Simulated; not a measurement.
**What do other settings change for liquid acetonitrile at 293 K (186 atoms)?**

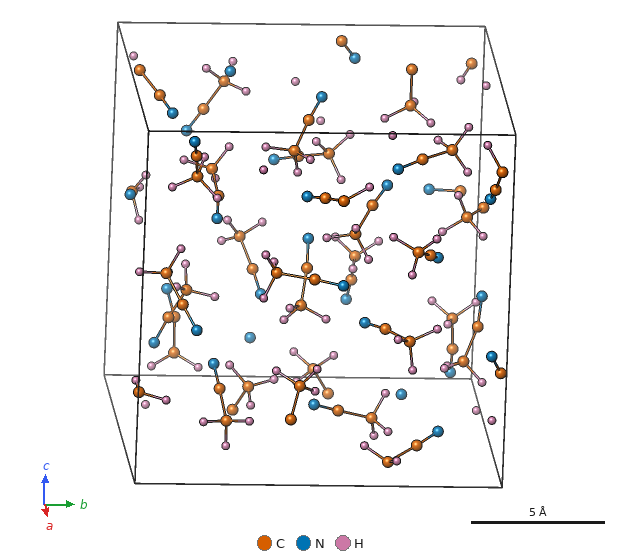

The cell (carbon orange, nitrogen blue, hydrogen pink). Bonds to atoms that aren't drawn are left out. Some periodic images of atoms are drawn too.

Density of this cell: 0.786 g/cm³. The cell holds 186 atoms: 62 C, 31 N and 93 H. Its edges and angles: a = 13.905 Å, b = 13.905 Å, c = 13.905 Å, α = 90.0°, β = 90.0°, γ = 90.0°. 31 acetonitrile placed at random, at 0.786 g/cm³; overlaps pushed apart, then 10 ps at 393 K with MMFF94 bonds, angles, torsions, charges and radii (Halgren, J. Comput. Chem. 17, 490 (1996)) in harmonic and 12-6 forms. Snapshot after 20 ps at 293 K and fixed volume. The starting density is a measured one.

Geometry: as built.

Reference run: Kohn-Sham DFT, PBE+D4, PAW (set soft_2), plane waves, cutoff 420 eV, Γ point, fixed occupations.

| Property | Result |
| --- | --- |
| r.m.s. force component | 0.8493 eV/Å |
| pressure | 0.1471 GPa |
| gap (highest filled to lowest empty level) | 5.839 eV |
| SCF cycles | 11 |
| time | 12 s on 8 threads of Intel Xeon 6975P-C (Granite Rapids), shared host |

**Question.** The same geometry is run again with each of these changes. How far do the results move, and how long does each run take?
- cutoff 300 eV
- dispersion off
- own harder PAW set (870 eV)
- cutoff 350 eV
- accuracy high
- k-mesh 2×2×2

Each row is set against the plane-wave reference (Kohn-Sham DFT, PBE+D4, PAW (set soft_2), plane waves; r.m.s. force component 0.849 eV/Å). Energies are set beside the reference only for runs with its functional, potentials and electron count. The program adds a Pulay correction for the finite basis to its stress, so pressure follows the cutoff otherwise than in a code without one. Times are for 8 threads of Intel Xeon 6975P-C (Granite Rapids), shared host. The reference's time includes ELF and grids, which some other runs skip.

| run | Δ force, r.m.s. (meV/Å) | share of r.m.s. force (%) | Δ energy (meV/atom) | Δ pressure (GPa) | Δ gap (eV) | cycles | time | host memory (GiB) |
| --- | --- | --- | --- | --- | --- | --- | --- | --- |
| reference | - | - | - | - | - | 11 | 12 s | 3.5 |
| cutoff 300 eV | 52.8 | 6.22 | 112 | 0.345 | -0.0191 | 11 | 8.1 s | 2.3 |
| dispersion off | 5.43 | 0.639 | - | 0.490 | 0 | 11 | 12 s | 3.5 |
| own harder PAW set (870 eV) | 5.41 | 0.637 | - | -0.0291 | 0.0019 | 14 | 41 s | 9.2 |
| cutoff 350 eV | 20.9 | 2.46 | 25.3 | 0.0978 | -0.0049 | 11 | 11 s | 2.8 |
| accuracy high | 0.023 | 0.0027 | 0 | 0 | 0 | 13 | 14 s | 3.7 |
| k-mesh 2×2×2 | 0.093 | 0.0109 | -0.0096 | 3.0e-4 | -0.0012 | 11 | 1.8 min | 12 |

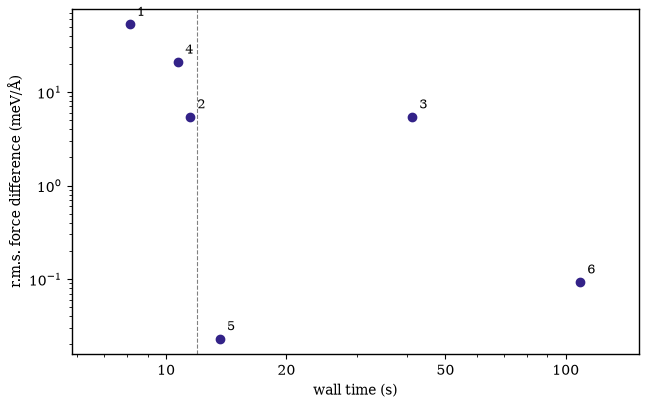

Force difference from the reference against wall time; the dashed line marks the reference's time. Points: 1 cutoff 300 eV; 2 dispersion off; 3 own harder PAW set (870 eV); 4 cutoff 350 eV; 5 accuracy high; 6 k-mesh 2×2×2.

Among the changes of functional, dispersion, potentials or spin set against this reference, dispersion off moves the forces most, by 5.4 meV/Å r.m.s. (0.64 %). Among numerical settings the force difference runs from 0.023 meV/Å (accuracy high) to 53 meV/Å (cutoff 300 eV). 

[Hosts, paths, dates, database ids (printed as entryN), source tags and the programs' standing remarks are cut or masked in the printed files.]

[The MMFF94 radii named for the starting cell were scaled by 0.96; in molecules described by MMFF94, hydrogen bound to N, O or S took a small fixed 12-6 site in their place.]
